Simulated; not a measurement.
# Neighbours in NbRu, shell by shell

NbRu in the cubic space group Pm3̄m, with a = 3.139 Å. The picture shows the structure after relaxing cell and atoms with PBEsol.

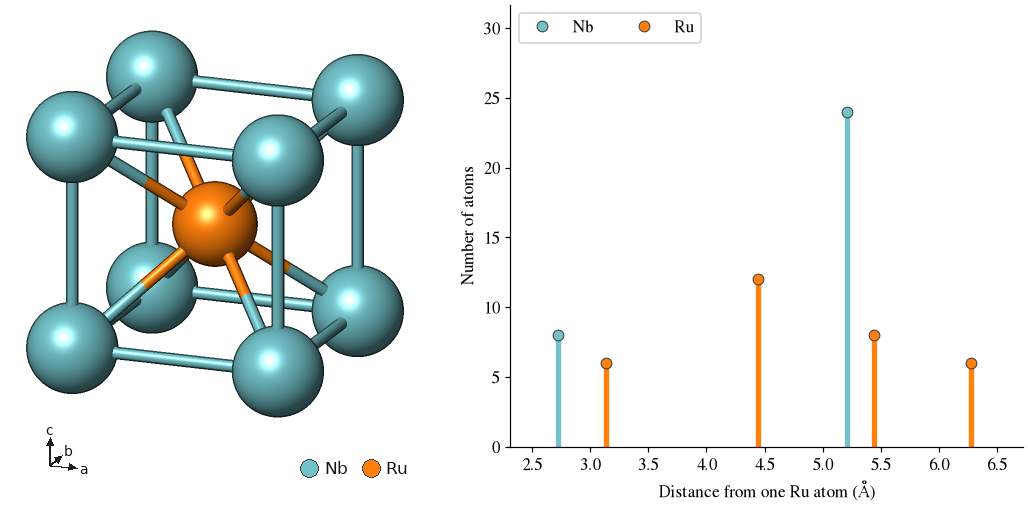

Counting outward from one Ru, the atoms come in shells: 8 Nb at 2.72 Å, 6 Ru at 3.14 Å, 12 Ru at 4.44 Å and 24 Nb at 5.21 Å. A pair distribution function has its peaks at these distances, each broadened by the atoms' motion. The nearest other Ru atoms lie 3.14 Å away, 1.15 times as far as the first shell.

| distance (Å) | element | atoms |
| --- | --- | --- |
| 2.719 | Nb | 8 |
| 3.139 | Ru | 6 |
| 4.439 | Ru | 12 |
| 5.206 | Nb | 24 |
| 5.437 | Ru | 8 |
| 6.278 | Ru | 6 |

The run (cell relaxation, PBEsol, NbRu, 2 atoms, k-mesh 16×16×16, cutoff 420 eV) took 3.4 s on 4 threads of AMD EPYC 9R14 (Zen 4), shared host.
